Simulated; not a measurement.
# Formation energy and levels of the substitutional impurity B_Si in Si3N4 (P6_3/m)

Charge states of B_Si in Si3N4 (P6_3/m), set against the band edges. Model: a cell of 126 host atoms with 1 Si taken out and 1 B put in.

Method: place-levels on PBEsol runs: charge-transition levels and formation energies with image-charge correction and potential alignment at the atomic sites; PAW set soft_1.

## Step 1: The starting structure

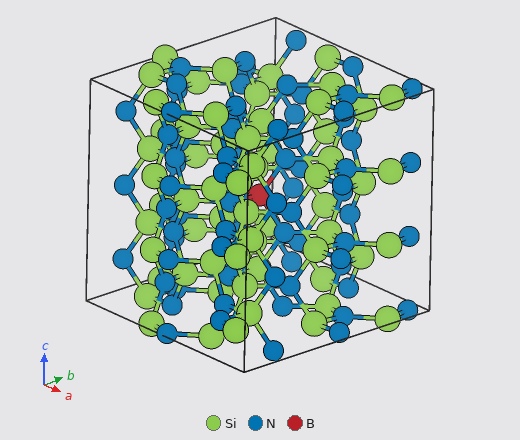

The starting structure, seen slightly off an axis (silicon green, nitrogen blue, boron red). Some periodic images of atoms are drawn too.

The cell holds 126 atoms: 53 Si, 72 N and 1 B. Cell: a = 13.206 Å, b = 13.206 Å, c = 8.731 Å, α = 90.0°, β = 90.0°, γ = 120.0°. It derives from Si3N4 (space group P6_3/m). Nearest the centre at fractional (0.353, 0.473, 0.583): B44 at 0.00 Å, N62 at 1.73 Å, N113 at 1.74 Å, N71 at 1.74 Å, N67 at 1.74 Å, Si86 at 2.91 Å, Si2 at 2.91 Å, Si56 at 3.00 Å.

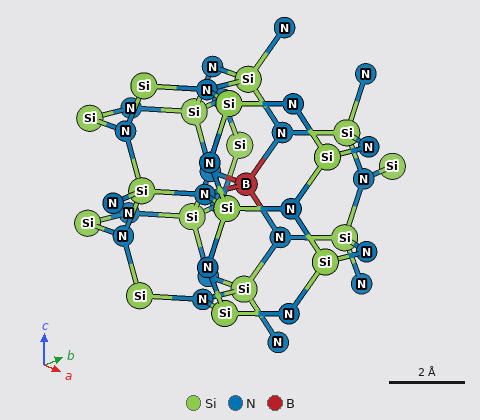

The atoms within 5 Å of the centre.

The host's dielectric constants go in as inputs: (4.29, 4.29, 4.37) for the electrons alone, (8.29, 8.29, 8.25) with the ions, from a response run on this crystal (DFPT, PBEsol) at that run's own cell.

The cell's shortest repeat is 8.7 Å.

## Step 2: The runs of each charge state

Levels follow from differences of total energies between charge states, each relaxed by itself.

Random displacements of about 0.05 Å break the site symmetry at the start, so that the relaxation can reach a distorted minimum if there is one. Forces are taken at one point at (¼, ¼, ¼). The cell holds 1 electron more than the neutral one, with a uniform background that keeps it neutral on the whole.

The sampling was tested on the host first: at the k-points planned (1x1x1 shifted 0.25 0.25 0.25) its energy lies 0.000 eV an atom from the dense-mesh value, under the bound of 0.02 eV set for this test; that bounds the host's error, not the defect's.

One of the inputs; charge, spin and start change from state to state.

qm1.relax/input.yaml

```yaml
crystal:
  lattice:
    - [11.43668588, 6.60297367, 0.0]
    - [-11.43668588, 6.60297367, 0.0]
    - [0.0, 0.0, 2.91025578]
  atoms:
    - { symbol: Si, position: [0.01950046, 0.80655545, 0.75] }
    - { symbol: Si, position: [0.3528338, 0.47322211, 0.75] }
    - { symbol: Si, position: [0.68616713, 0.13988878, 0.75] }
    - { symbol: Si, position: [0.21294502, 0.01950046, 0.25] }
    - { symbol: Si, position: [0.54627835, 0.68616713, 0.25] }
    - { symbol: Si, position: [0.87961168, 0.3528338, 0.25] }
    - { symbol: Si, position: [0.13988878, 0.45372165, 0.25] }
    - { symbol: Si, position: [0.47322211, 0.12038832, 0.25] }
    - { symbol: Si, position: [0.80655545, 0.78705498, 0.25] }
    - { symbol: Si, position: [0.19344455, 0.21294502, 0.75] }
    - { symbol: Si, position: [0.52677789, 0.87961168, 0.75] }
    - { symbol: Si, position: [0.86011122, 0.54627835, 0.75] }
    - { symbol: Si, position: [0.12038832, 0.6471662, 0.75] }
    - { symbol: Si, position: [0.45372165, 0.31383287, 0.75] }
    - { symbol: Si, position: [0.78705498, 0.98049954, 0.75] }
    - { symbol: Si, position: [0.31383287, 0.86011122, 0.25] }
    - { symbol: Si, position: [0.6471662, 0.52677789, 0.25] }
    - { symbol: Si, position: [0.98049954, 0.19344455, 0.25] }
    - { symbol: "N", position: [0.0, 0.66666667, 0.75] }
    - { symbol: "N", position: [0.33333333, 0.33333333, 0.75] }
    - { symbol: "N", position: [0.66666667, 0.0, 0.75] }
    - { symbol: "N", position: [0.0, 0.33333333, 0.25] }
    - { symbol: "N", position: [0.33333333, 0.0, 0.25] }
    - { symbol: "N", position: [0.66666667, 0.66666667, 0.25] }
    - { symbol: "N", position: [0.21345843, 0.45653274, 0.75] }
    - { symbol: "N", position: [0.54679176, 0.12319941, 0.75] }
    - { symbol: "N", position: [0.8801251, 0.78986608, 0.75] }
    - { symbol: "N", position: [0.09025902, 0.8801251, 0.25] }
    - { symbol: "N", position: [0.42359235, 0.54679176, 0.25] }
    - { symbol: "N", position: [0.75692569, 0.21345843, 0.25] }
    - { symbol: "N", position: [0.12319941, 0.57640765, 0.25] }
    - { symbol: "N", position: [0.45653274, 0.24307431, 0.25] }
    - { symbol: "N", position: [0.78986608, 0.90974098, 0.25] }
    - { symbol: "N", position: [0.21013392, 0.09025902, 0.75] }
    - { symbol: "N", position: [0.54346726, 0.75692569, 0.75] }
    - { symbol: "N", position: [0.87680059, 0.42359235, 0.75] }
    - { symbol: "N", position: [0.1198749, 0.21013392, 0.25] }
    - { symbol: "N", position: [0.45320824, 0.87680059, 0.25] }
    - { symbol: "N", position: [0.78654157, 0.54346726, 0.25] }
    - { symbol: "N", position: [0.24307431, 0.78654157, 0.75] }
    - { symbol: "N", position: [0.57640765, 0.45320824, 0.75] }
    - { symbol: "N", position: [0.90974098, 0.1198749, 0.75] }
  supercell: [1, 1, 3]
  defects: [{ substitution: { at: 43, symbol: B } }]
total_charge: -1
basis:
  ecutwfc: 420
  xc_grid: 2
hamiltonian:
  xc: pbesol
  pseudopotentials: { kind: paw, paw: { folder: soft_1 }, xc_functional: pbe }
kpoints:
  mp_grid: { grid: [1, 1, 1], shift: [0.25, 0.25, 0.25] }
scf:
  occupations: { method: fixed }
  max_iter: 100
output:
  forces: true
  charged_corrections: { epsilon: [4.29, 4.29, 4.37], static_epsilon: [8.29, 8.29, 8.25] }
relax:
  f_tol: 0.02
  max_steps: 80
  random_displacement: { amplitude: 0.05, seed: 475 }
checkpoint:
  write: "../qm1.relax.run"
  compress: false
  write_wavefunctions: true
  write_every: 100000
```

Command:

```sh
dft run input.yaml --threads 8 --pin off --max-ram 22609MiB --backend cpu --events-out ev --progress --plain --runs-dir out
```

The relaxed structure is kept and the sampling changed to a 2×2×2 shifted mesh.

The run of this state that the levels use, under PBEsol:

qm1.point/input.yaml

```yaml
crystal:
  checkpoint: "../qm1.relax.run"
  host: checkpoint
total_charge: -1
basis:
  ecutwfc: 420
  xc_grid: 2
hamiltonian:
  xc: pbesol
  pseudopotentials: { kind: paw, paw: { folder: soft_1 }, xc_functional: pbe }
kpoints:
  mp_grid: { grid: [2, 2, 2], shift: [0.5, 0.5, 0.5] }
scf:
  occupations: { method: fermi_dirac, width: 0.01 }
  max_iter: 100
output:
  forces: true
  eigenvalues: true
  charged_corrections:
    epsilon: [4.29, 4.29, 4.37]
    static_epsilon: [8.29, 8.29, 8.25]
    defect_position: [0.352834, 0.473222, 0.583333]
  eigenstates: { localisation: true }
  populations: true
  band_densities: [{ bands: [v1, v1] }, { bands: [c1, c1] }]
  write_density: true
  write_potential: true
  volumetric_format: npy
  elf: true
checkpoint:
  read: "../qm1.relax.run"
  write: "../qm1.point.run"
  compress: false
  write_wavefunctions: false
  write_every: 100000
```

Relaxations under PBEsol at one point at (¼, ¼, ¼); times on 8 threads of Arm Neoverse V2, shared host:

```
charge  moment (μB)  occupations    outcome  steps  largest displacement against the far atoms (Å)     time
    −1            0        fixed  converged      7                                            0.13  1.8 min
     0            1        fixed  converged      8                                            0.14  5.5 min
    +1            0        fixed  converged      6                                            0.14  2.4 min
    +1            2        fixed  converged      7                                            0.14  5.1 min
```

Single points under PBEsol at a 2×2×2 shifted mesh; times on 8 threads of Arm Neoverse V2, shared host:

```csv
charge,moment (μB),occupations,outcome,time
−1,0,fermi-dirac,converged,2 min
0,1,fermi-dirac,converged,5.6 min
+1,0,fermi-dirac,converged,2.2 min
+1,2,fermi-dirac,converged,5.4 min
```

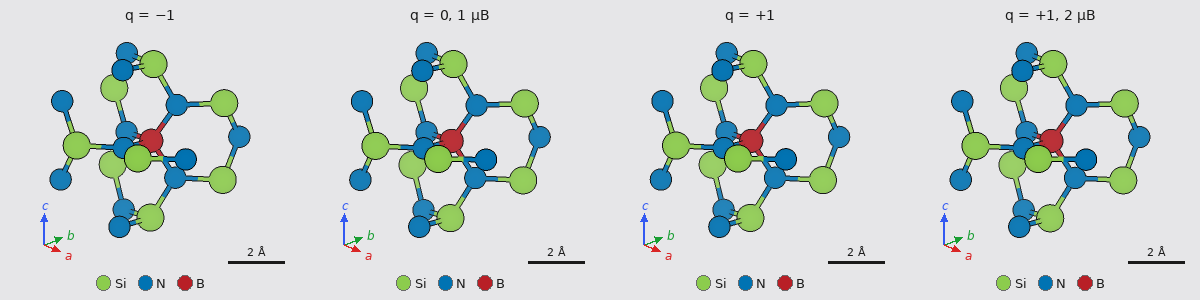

The structures near the centre after relaxation with PBEsol, by charge.

Distances (Å) from B44 to the nearest atoms after relaxation with PBEsol:

```csv
charge,moment (μB),1.,2.,3.,4.,5.,6.
−1,0,N 1.60,N 1.61,N 1.62,N 1.62,Si 2.86,Si 2.86
0,1,N 1.59,N 1.61,N 1.61,N 1.63,Si 2.85,Si 2.86
+1,0,N 1.60,N 1.61,N 1.62,N 1.62,Si 2.86,Si 2.87
+1,2,N 1.60,N 1.61,N 1.61,N 1.61,Si 2.86,Si 2.86
```

## Step 3: Placing the levels, PBEsol

A charged cell interacts with its images and the background, and its potential has another zero than the host's. place-levels removes the first by a point-charge model, screened by the static dielectric constant since the ions have relaxed around the charge, and the second by comparing potentials at atoms far from the defect.

The host is a run of the defect-free crystal in the same cutoffs, grids and k-points, so that basis and sampling errors cancel in part in the differences. Its band edges come from a run of the primitive cell that searches the zone for them. The host is run in a cell of 42 atoms on a matching mesh. Chemical potentials are energies per atom of Si (diamond) and B (alpha-rhombohedral (B12)), run with the same functional and cutoff.

levels.point.yaml

```yaml
host:
  run: host.point.run
  levels_from: { run: edges.point.run }
states: [qm1.point.run, q0_M1.point.run, qp1.point.run, qp1_M2.point.run]
geometry_from:
  qm1.point.run: qm1.relax.run
  q0_M1.point.run: q0_M1.relax.run
  qp1.point.run: qp1.relax.run
  qp1_M2.point.run: qp1_M2.relax.run
  host.point.run: host.relax.run
chemical_potentials:
  Si:
    energy: -621.49341
    dataset: <sha256 of the dataset>
  B:
    energy: -152.669504
    dataset: <sha256 of the dataset>
epsilon: [4.29, 4.29, 4.37]
static_epsilon: [8.29, 8.29, 8.25]
vertical:
  - { from: qm1.point.run, to: qm1.point_neutral.run }
  - { from: qp1.point.run, to: qp1.point_neutral.run }
  - { from: qp1_M2.point.run, to: qp1_M2.point_neutral.run }
```

Command:

```sh
dft place-levels levels.point.yaml -- --threads 8 --pin off --max-ram 22609MiB
```

Numbers of over 12 decimals in the logs are rounded to 6 here.

The program printed:

```text
[... repeated set-up lines and file paths are left out, and long positions are rounded to six places ...]
(+1/0) 0.000 eV above the valence edge (-0.196 eV without the band-filling correction), 4.186 eV under the conduction edge
(0/-1) 0.185 eV above the valence edge, 4.002 eV under the conduction edge
formation energy of charge +1: +2.780 eV with the Fermi level at the valence edge
formation energy of charge 0: +2.780 eV with the Fermi level at the valence edge
formation energy of charge -1: +2.964 eV with the Fermi level at the valence edge
vertical -1 to 0: no energy, since no alignment is typed
  the change from vertical[0].from (qm1.point.run) to vertical[0].to (qm1.point_neutral.run): by its potential at epsilon [4.29, 4.29, 4.37] it stands at 0.362 0.411 0.584, with an rms radius of about 5.3 Å (3.2 3.1 2.8 Å across the planes of the cell's [...]
vertical +1 to 0: no energy, since no alignment is typed
  the change from vertical[1].from (qp1.point.run) to vertical[1].to (qp1.point_neutral.run): by its potential at epsilon [4.29, 4.29, 4.37] it stands at 0.405 0.529 0.576, with an rms radius of about 7.1 Å (4.8 4.0 3.3 Å across the planes of the cell's [...]
vertical +1 to 0: no energy, since no alignment is typed
  the change from vertical[2].from (qp1_M2.point.run) to vertical[2].to (qp1_M2.point_neutral.run): by its potential at epsilon [4.29, 4.29, 4.37] it stands at 0.344 0.454 0.583, with an rms radius of about 5.4 Å (3.5 3.1 2.7 Å across the planes of the cell's [...]
  edges by pbesol of host.levels_from (edges.point.run), its mesh sampled to repeats of 26.19 Å (the valence edge +0.130 eV and the conduction edge -0.336 eV from those of the host's own run), gap 4.186 eV; the host is sampled to repeats of 26.41 Å
  the defect's cells are sampled to repeats of 26.41 Å, like sampling
  charge +1: -60500.7114 eV with its correction of +0.011 eV, at epsilon [8.29, 8.29, 8.25], aligned at sites: -0.2077 eV, mean over 89 atomic sites at or beyond 4.37 Å from the defect at [0.3528, 0.4732, 0.5833], with -0.003709 for the charge's moments and [...]
  states[2] (qp1.point.run): levels filled in part (TS 0.006 eV): its energy is of no whole electron's
  charge 0: +0.000 eV for its dipole among its images, +0.000 omitted
  states[1] (q0_M1.point.run): levels filled in part (TS 0.007 eV): its energy is of no whole electron's
  charge -1: -60484.4787 eV with its correction of +0.281 eV, at epsilon [8.29, 8.29, 8.25], aligned at sites: -0.0626 eV, mean over 89 atomic sites at or beyond 4.37 Å from the defect at [0.3528, 0.4732, 0.5833], with +0.001935 for the charge's moments and [...]
  charge +1: states[3] (qp1_M2.point.run) stands 0.039 eV higher, with a moment of 2.00 μB against 0.00
  of states[2] (qp1.point.run): it parts from the run at its places by a charge that spreads by about 4.8 Å along one vector (2 Å or more is wide), by its potential at epsilon [4.29, 4.29, 4.37], taken for that of held ions (one typed too small widens it), [...]
  of states[0] (qm1.point.run): it parts from the run at its places by a charge that spreads by about 2.8 Å along one vector (1.5 Å or more is wide), by its potential at epsilon [4.29, 4.29, 4.37], taken for that of held ions (one typed too small widens it), [...]
  of states[3] (qp1_M2.point.run): it parts from the run at its places by a charge that spreads by about 2.7 Å along one vector (1.5 Å or more is wide), by its potential at epsilon [4.29, 4.29, 4.37], taken for that of held ions (one typed too small widens [...]
  of vertical[0].from (qm1.point.run): it parts from the run at its places by a charge that spreads by about 2.8 Å along one vector (1.5 Å or more is wide), by its potential at epsilon [4.29, 4.29, 4.37], taken for that of held ions (one typed too small [...]
  vertical[0].to (qm1.point_neutral.run): levels filled in part (TS 0.002 eV): its energy is of no whole electron's
  vertical[1].from (qp1.point.run): levels filled in part (TS 0.006 eV): its energy is of no whole electron's
  of vertical[1].from (qp1.point.run): it parts from the run at its places by a charge that spreads by about 4.8 Å along one vector (2 Å or more is wide), by its potential at epsilon [4.29, 4.29, 4.37], taken for that of held ions (one typed too small widens [...]
  vertical[1].to (qp1.point_neutral.run): levels filled in part (TS 0.007 eV): its energy is of no whole electron's
  of vertical[2].from (qp1_M2.point.run): its moments are held at its close (magnetization.spin_locking), by a field of 0.010 eV a Bohr magneton, and its energy and levels are of the state that this holds: a run that lets them go can end lower; [...]
  vertical[2].to (qp1_M2.point_neutral.run): levels filled in part (TS 0.007 eV): its energy is of no whole electron's
  of vertical[2].to (qp1_M2.point_neutral.run): it set out from the moments of a save, which an earlier run chose (saved_moments_taken)
```

Run time: 0.61 s. Hardware: 8 threads of Arm Neoverse V2, shared host.

Levels between the charges placed, in eV above the valence top:

|  | gap (eV) | (+1/0) | (0/−1) |
| --- | --- | --- | --- |
| PBEsol | 4.19 | 0.00 | 0.18 |

Corrections by state:

```csv
charge,moment (μB),image terms and alignment (eV),band filling (eV),ε used,"over the lowest of its charge, as the program ranks them, band filling apart (eV)"
+1,0.0,0.011,-0.196,"principal values (8.25, 8.29, 8.29)",0.000
0,1.0,0.000,-,-,0.000
−1,0.0,0.281,-,"principal values (8.25, 8.29, 8.29)",0.000
+1,2.0,0.031,-,"principal values (8.25, 8.29, 8.29)",0.039
```

The charged structures listed were also run neutral, and place-levels reads from each pair, by the potential or the spins, how wide the charge is by which they differ; that can be the carrier of either run.

```csv
charge,rms radius (Å),spread where it is widest against the cell (Å),wide from (Å),reading
+1,7.1,4.80,1.98,wide
−1,5.3,2.77,1.51,wide
```

The neutral runs of these pairs need not share the spin of the lowest neutral state, and very wide values only mean spread over the cell.

From the program's caveats on the states, each cut to its opening words:

- charge +1: it parts from the run at its places by a charge that spreads by about 4.8 Å along one vector (2 Å or more is wide), by its potential at epsilon [4.29, 4.29, [...]
- charge +1: a band-filling correction moves a carrier to the host's band edge, which changes its energy by -0.196 eV
- charge +1: its alignment with the host at atomic sites is doubtful: the mean over the far sites moves by +0.0738 eV from their farther parts to their nearer, more than [...]
- charge +1: the host's ions (past the first shell or, of a walk that freed a part, those that it held) aren't shown at rest: they stand up to 0.096 Å off their sites, 1.71 [...]
- charge −1: it parts from the run at its places by a charge that spreads by about 2.8 Å along one vector (1.5 Å or more is wide), by its potential at epsilon [4.29, 4.29, [...]
- charge +1 (2 μB): it parts from the run at its places by a charge that spreads by about 2.7 Å along one vector (1.5 Å or more is wide), by its potential at epsilon [4.29, 4.29, [...]
- charge +1 (2 μB): its alignment with the host at atomic sites is doubtful: the mean over the far sites moves by +0.0593 eV from their farther parts to their nearer, more than [...]
- charge +1 (2 μB): its moments are held at its close (magnetization.spin_locking), by a field of 0.010 eV a Bohr magneton, and its energy and levels are of the state that this [...]

The host's formation energy from the elements is -1.218 eV per atom; it sets how far the chemical potentials can move.

[end of part 1 of 2]

[Logs are printed without paths, hosts, clocks, repeated set-up lines and the standing remarks that a program may print on its own settings, such as how far it seeks lower states.]

[Hosts, paths, dates, database ids (printed as entryN), source tags and the programs' standing remarks are cut or masked in the printed files.]

[Where a table of states has a column of steps, it counts the stored structures, which are thinned; the runs took as many ionic steps or more.]

[A defect's name tells the site on which it was built; relaxed atoms can leave that site.]

[For some hosts the program warned that the k-mesh of the response run may be too coarse for force constants and the static dielectric constant; such warnings are not shown here.]
